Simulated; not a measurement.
# Magnetic state of NiCl2 from several starts, part 2 of 2

Aim: find out whether NiCl2 carries moments, and which collinear order costs least.

Plane-wave spin-polarised DFT; first run at PBEsol with U = 6 eV on Ni d; each input names its own settings.

So far, largest site moment (μB): step 2 (order 1, typed as ferro +) 1.70; step 3 (order 2, typed as antiferro q=(1/2,1/2,1/2) +−) 1.69.

The database entry behind the starting cell differs from later determinations by our own check (an axis about 1.8 % long against later determinations), so it need not match the best structure at ambient conditions.

## (4) Run 3 (antiferro q=(0,1/2,1/2) +−)

Level of this step: PBEsol with U = 6 eV on Ni d; plane-wave spin-polarised DFT, collinear, default PAW files, self-consistent single point.

A self-consistent run from these starting moments shows which magnetic state they lead to.

To compare like with like, the orbital state of the lowest run so far is carried over.

The cell is doubled to 6 atoms to hold this order.

This run holds the same structure in another cell (a 12.259 → 6.130 Å, b 11.736 → 12.259 Å, α 17.4 → 16.8°, β 16.8 → 29.5°, γ 16.8 → 33.6°).

The input, input.yaml:

```yaml
crystal:
  lattice:
    - [1.7715, 1.0227760019, 5.7783333333]
    - [-3.543, 2.0455520038, 11.5566666666]
    - [-1.7715, -1.0227760018, 11.5566666666]
  atoms:
    - { symbol: Ni, position: [0.0, 0.0, 0.0], spin: 2.0 }
    - { symbol: Ni, position: [0.0, 0.5, 0.0], spin: -2.0 }
    - { symbol: Cl, position: [0.25, 0.0, 0.25] }
    - { symbol: Cl, position: [0.25, 0.5, 0.25] }
    - { symbol: Cl, position: [0.75, 0.0, 0.75] }
    - { symbol: Cl, position: [0.75, 0.5, 0.75] }
magnetization:
  spin_polarized: true
kpoints:
  mp_grid: { grid: [10, 5, 10] }
hamiltonian:
  xc: pbesol
  hubbard:
    occupation_matrices:
      a0_more:
        matrix:
          - [0.998, 0.0, 0.0, 0.0, 0.0]
          - [0.0, 0.998, 0.0, 0.0, 0.0]
          - [0.0, 0.0, 0.998, 0.0, 0.0]
          - [0.0, 0.0, 0.0, 0.998, 0.0]
          - [0.0, 0.0, 0.0, 0.0, 0.998]
      a0_less:
        matrix:
          - [0.9971, 0.0, 0.0, 0.0, 0.0]
          - [0.0, 0.4357, 0.0, 0.0, 0.3909]
          - [0.0, 0.0, 0.4357, 0.3909, 0.0]
          - [0.0, 0.0, 0.3909, 0.7246, 0.0]
          - [0.0, 0.3909, 0.0, 0.0, 0.7246]
    sites:
      - { site: 0, l: d, u_eff: 6.0, starting_ns: [{ spin: up, occupation_matrix: a0_more }, { spin: down, occupation_matrix: a0_less }] }
      - { site: 1, l: d, u_eff: 6.0, starting_ns: [{ spin: up, occupation_matrix: a0_less }, { spin: down, occupation_matrix: a0_more }] }
scf:
  occupations: { method: fermi_dirac, width: 0.05 }
  lower_state_search: "off"
checkpoint:
  write: ground.run
  compress: false
  write_wavefunctions: false
  write_every: 100000
```

The run is started by

```sh
$ dft run input.yaml --threads 4 --pin off --max-ram 8192MiB --backend cpu --events-out ev --progress --plain --runs-dir out
```

Numbers of over 12 decimals in the logs are rounded to 6 here.

The log of the run:

```text
[...]
Crystal: 6 atoms, lattice volume = 125.634 Å³
Basis set: ecut = 420 eV, 2461 PW (Γ)
Bands: 41, of which v1, the nominal top of the filled ones, is band 32 counted from 1 (31 counted from 0)
Symmetry: 4 space group operations
[...]
k-points: 156 of 500
[...]
Starting moments: Σ|m| = 4 μB on 2 of 6 sites
[...]
Free energy (F): -15853.827890 eV
[...]
Internal energy: -15853.827890 eV  (E = F + TS)
E sigma→0 (E₀):  -15853.827890 eV
Fermi energy:    5.263675 eV
[...]
--- Specified on-site occupations, and those of the state reported ---
  electrons in the specified blocks: 16.6154 specified, 16.6098 found
[...]
Occupation matrices written to <dir>
[key lines of the parts left out:]
SCF converged after 17 iterations
Magnetization: 0.0000 μB (32.0000 up, 32.0000 down)
```

Wall time 24 s (4 threads of Arm Neoverse V1, shared host); peak memory 1.5 GiB.

Site moment by atom:

```
atom  site moment (μB)
 Ni1              1.70
 Ni2             -1.70
 Cl3             -0.04
 Cl4              0.04
 Cl5             -0.04
 Cl6              0.04
```

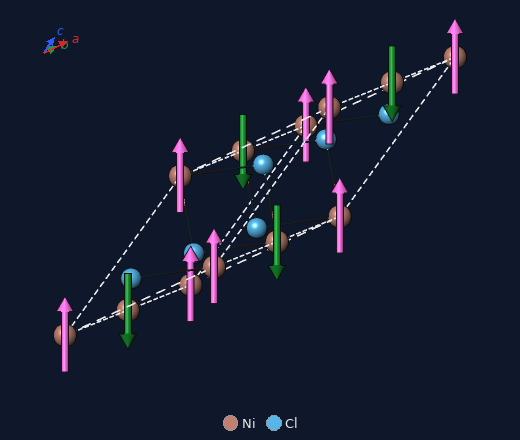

Site moment as arrows, the longest 1.70 μB. Up and down stand for the sign. Arrows give size and sign along the axis of quantisation, drawn up and down the page. The two directions have two colours. Bonds to atoms that aren't drawn are left out. Some periodic images of atoms are drawn too.

The run ends antiferromagnetic, with moments up to 1.70 μB, 2.28 meV an atom above the first run in free energy.

## (5) Start 4: antiferro q=(0,0,1/2) +−

To compare like with like, the orbital state of the lowest run so far is carried over.

The cell is doubled to 6 atoms to hold this order.

This run holds the same structure in another cell (b 12.259 → 6.130 Å, c 11.736 → 12.259 Å, α 16.8 → 33.6°, β 29.5 → 33.6°).

input.yaml, the sections that differ from step 4:

```yaml
crystal:
  lattice:
    - [1.7715, 1.0227760019, 5.7783333333]
    - [-1.7715, 1.0227760019, 5.7783333333]
    - [0.0, -4.0911040074, 11.5566666666]
  atoms:
    - { symbol: Ni, position: [0.0, 0.0, 0.0], spin: 2.0 }
    - { symbol: Ni, position: [0.0, 0.0, 0.5], spin: -2.0 }
    - { symbol: Cl, position: [0.25, 0.25, 0.125] }
    - { symbol: Cl, position: [0.25, 0.25, 0.625] }
    - { symbol: Cl, position: [0.75, 0.75, 0.375] }
    - { symbol: Cl, position: [0.75, 0.75, 0.875] }
kpoints:
  mp_grid: { grid: [10, 10, 5] }
# magnetization, hamiltonian, scf, checkpoint: as in step 4
```

The log of the run:

```text
[...]
Crystal: 6 atoms, lattice volume = 125.634 Å³
Basis set: ecut = 420 eV, 2451 PW (Γ)
Bands: 41, of which v1, the nominal top of the filled ones, is band 32 counted from 1 (31 counted from 0)
Symmetry: 4 space group operations
[...]
k-points: 141 of 500
[...]
Starting moments: Σ|m| = 4 μB on 2 of 6 sites
[...]
Free energy (F): -15853.830980 eV
[...]
Internal energy: -15853.830980 eV  (E = F + TS)
E sigma→0 (E₀):  -15853.830980 eV
Fermi energy:    5.284230 eV
[...]
--- Specified on-site occupations, and those of the state reported ---
  electrons in the specified blocks: 16.6154 specified, 16.6118 found
[...]
Occupation matrices written to <dir>
[key lines of the parts left out:]
SCF converged after 17 iterations
Magnetization: 0.0000 μB (32.0000 up, 32.0000 down)
```

The job ended after 22 s (4 threads; peak memory 1.4 GiB).

The run ends antiferromagnetic, with moments up to 1.70 μB, 1.76 meV an atom above the first run in free energy.

## (6) Start 5: ferro +

An open shell under U can end in several orbital states, so this order is run again from the occupation matrices of the lowest run so far.

The input, input.yaml:

```yaml
crystal:
  lattice:
    - [1.7715, 1.0227760019, 5.7783333333]
    - [-1.7715, 1.0227760019, 5.7783333333]
    - [0.0, -2.0455520037, 5.7783333333]
  atoms:
    - { symbol: Ni, position: [0.0, 0.0, 0.0], spin: 2.0 }
    - { symbol: Cl, position: [0.25, 0.25, 0.25] }
    - { symbol: Cl, position: [0.75, 0.75, 0.75] }
magnetization:
  spin_polarized: true
kpoints:
  mp_grid: { grid: [10, 10, 10] }
hamiltonian:
  xc: pbesol
  hubbard:
    occupation_matrices:
      a0_more:
        matrix:
          - [0.998, 0.0, 0.0, 0.0, 0.0]
          - [0.0, 0.998, 0.0, 0.0, 0.0]
          - [0.0, 0.0, 0.998, 0.0, 0.0]
          - [0.0, 0.0, 0.0, 0.998, 0.0]
          - [0.0, 0.0, 0.0, 0.0, 0.998]
      a0_less:
        matrix:
          - [0.9971, 0.0, 0.0, 0.0, 0.0]
          - [0.0, 0.4357, 0.0, 0.0, 0.3909]
          - [0.0, 0.0, 0.4357, 0.3909, 0.0]
          - [0.0, 0.0, 0.3909, 0.7246, 0.0]
          - [0.0, 0.3909, 0.0, 0.0, 0.7246]
    sites:
      - { site: 0, l: d, u_eff: 6.0, starting_ns: [{ spin: up, occupation_matrix: a0_more }, { spin: down, occupation_matrix: a0_less }] }
scf:
  occupations: { method: fermi_dirac, width: 0.05 }
  lower_state_search: "off"
checkpoint:
  write: ground.run
  compress: false
  write_wavefunctions: false
  write_every: 100000
```

The log of the run:

```text
[...]
Crystal: 3 atoms, lattice volume = 62.817 Å³
Basis set: ecut = 420 eV, 1219 PW (Γ), FFT grids on a1−a3, a2−a3, a3
Bands: 21, of which v1, the nominal top of the filled ones, is band 16 counted from 1 (15 counted from 0)
Symmetry: 12 space group operations
[...]
k-points: 116 of 1000
[...]
Starting moments: Σ|m| = 2 μB on 1 of 3 sites
[...]
Per-site moments (μB) at R_I (Å): [(1.695679, 1.032990), (0.122684, 1.032990), (0.122684, 1.032990)]
Free energy (F): -7926.920771 eV
[...]
Internal energy: -7926.920771 eV  (E = F + TS)
E sigma→0 (E₀):  -7926.920771 eV
Fermi energy:    5.277243 eV
[...]
--- Specified on-site occupations, and those of the state reported ---
  electrons in the specified blocks: 8.3077 specified, 8.3093 found
[...]
Occupation matrices written to <dir>
[key lines of the parts left out:]
SCF converged after 13 iterations
Magnetization: 2.0000 μB (17.0000 up, 15.0000 down)
```

Run time: 7 s. Hardware: 4 threads; peak memory 0.54 GiB.

The run ends ferromagnetic, with moments up to 1.70 μB.

It ends on the same state as the earlier run of this order.

## (7) Ranking

Lowest of the starts tried; no proof of the ground state. Ranking, by row:

```
                 typed order        final state  order kept  energy over the lowest (meV an atom)  energy (meV a magnetic atom)  largest moment (μB)  net moment (μB a cell)  atoms
antiferro q=(1/2,1/2,1/2) +-  antiferromagnetic         yes                                     0                             0                1.694                       0      6
                     ferro +      ferromagnetic         yes                                 0.611                         1.833                1.696                       2      3
    antiferro q=(0,0,1/2) +-  antiferromagnetic         yes                                 2.371                         7.114                  1.7                       0      6
  antiferro q=(0,1/2,1/2) +-  antiferromagnetic         yes                                 2.886                         8.659                1.702                       0      6
```

## (8) Against a Heisenberg model

Couplings from a run on the lowest state (constrained moments), the nearest shells, then any above a tenth of the largest J:

```
 pair  distance (Å)  mean J (meV)  range within the shell (meV)
Ni–Ni          3.54         0.884                             0
Ni–Ni          6.13        0.0101                        0.0054
Ni–Ni          7.08        -0.157                         0.052
Ni–Ni          7.92       -0.0143                             0
Ni–Ni          9.37       -3.5e-4                             0
Ni–Ni         10.02       -3.6e-4                             0
```

With E = −Σ J e·e over ordered pairs, summed pair by pair out to 10.63 Å, the orders cost (meV a magnetic atom):

```
                 typed order  self-consistent  from the couplings
antiferro q=(1/2,1/2,1/2) +-              0.0                 0.0
                     ferro +              1.8                 1.8
    antiferro q=(0,0,1/2) +-              7.1                 7.3
  antiferro q=(0,1/2,1/2) +-              8.7                 8.8
```

## (9) Results

| Quantity | Value |
| --- | --- |
| lowest state found | antiferromagnetic (typed antiferro q=(1/2,1/2,1/2) +−) |
| largest site moment in that state | 1.69 μB |
| net moment a cell in that state | 0 μB |
| next state | ferromagnetic, 1.83 meV a magnetic atom higher |

What this shows: Of the runs that finished, the antiferromagnetic state from the start «antiferro q=(1/2,1/2,1/2) +−» lies lowest, with moments up to 1.69 μB, 1.8 meV a magnetic atom below the next, a ferromagnetic state. The two lowest states lie so close that the mesh, the functional or spin–orbit coupling could swap them. The moments on Ni change by no more than 1 % between the orders, so they keep their size. The couplings rank the orders as the self-consistent runs do; the largest miss is 0.177 meV, on an order at 7.11 meV.

What this leaves open: Only 4 distinct collinear end states were compared; further patterns, canted and longer-period orders are not in the ranking. The cell is a database entry; whether it is the phase that this substance takes at low temperature was not checked, so the results belong to this structure alone. The program's own search for lower states was off in the run that this rests on.

[Logs and program files are shortened in this print: banners, set-up blocks, solver, clock and traceback lines can be left out without a mark of their own.]

[Logs are printed without paths, hosts, clocks, repeated set-up lines and the standing remarks that a program may print on its own settings, such as how far it seeks lower states.]

[Hosts, paths, dates, database ids (printed as entryN), source tags and the programs' standing remarks are cut or masked in the printed files.]

[Where a cell is said to come from a database of computed structures, the database is the Materials Project.]
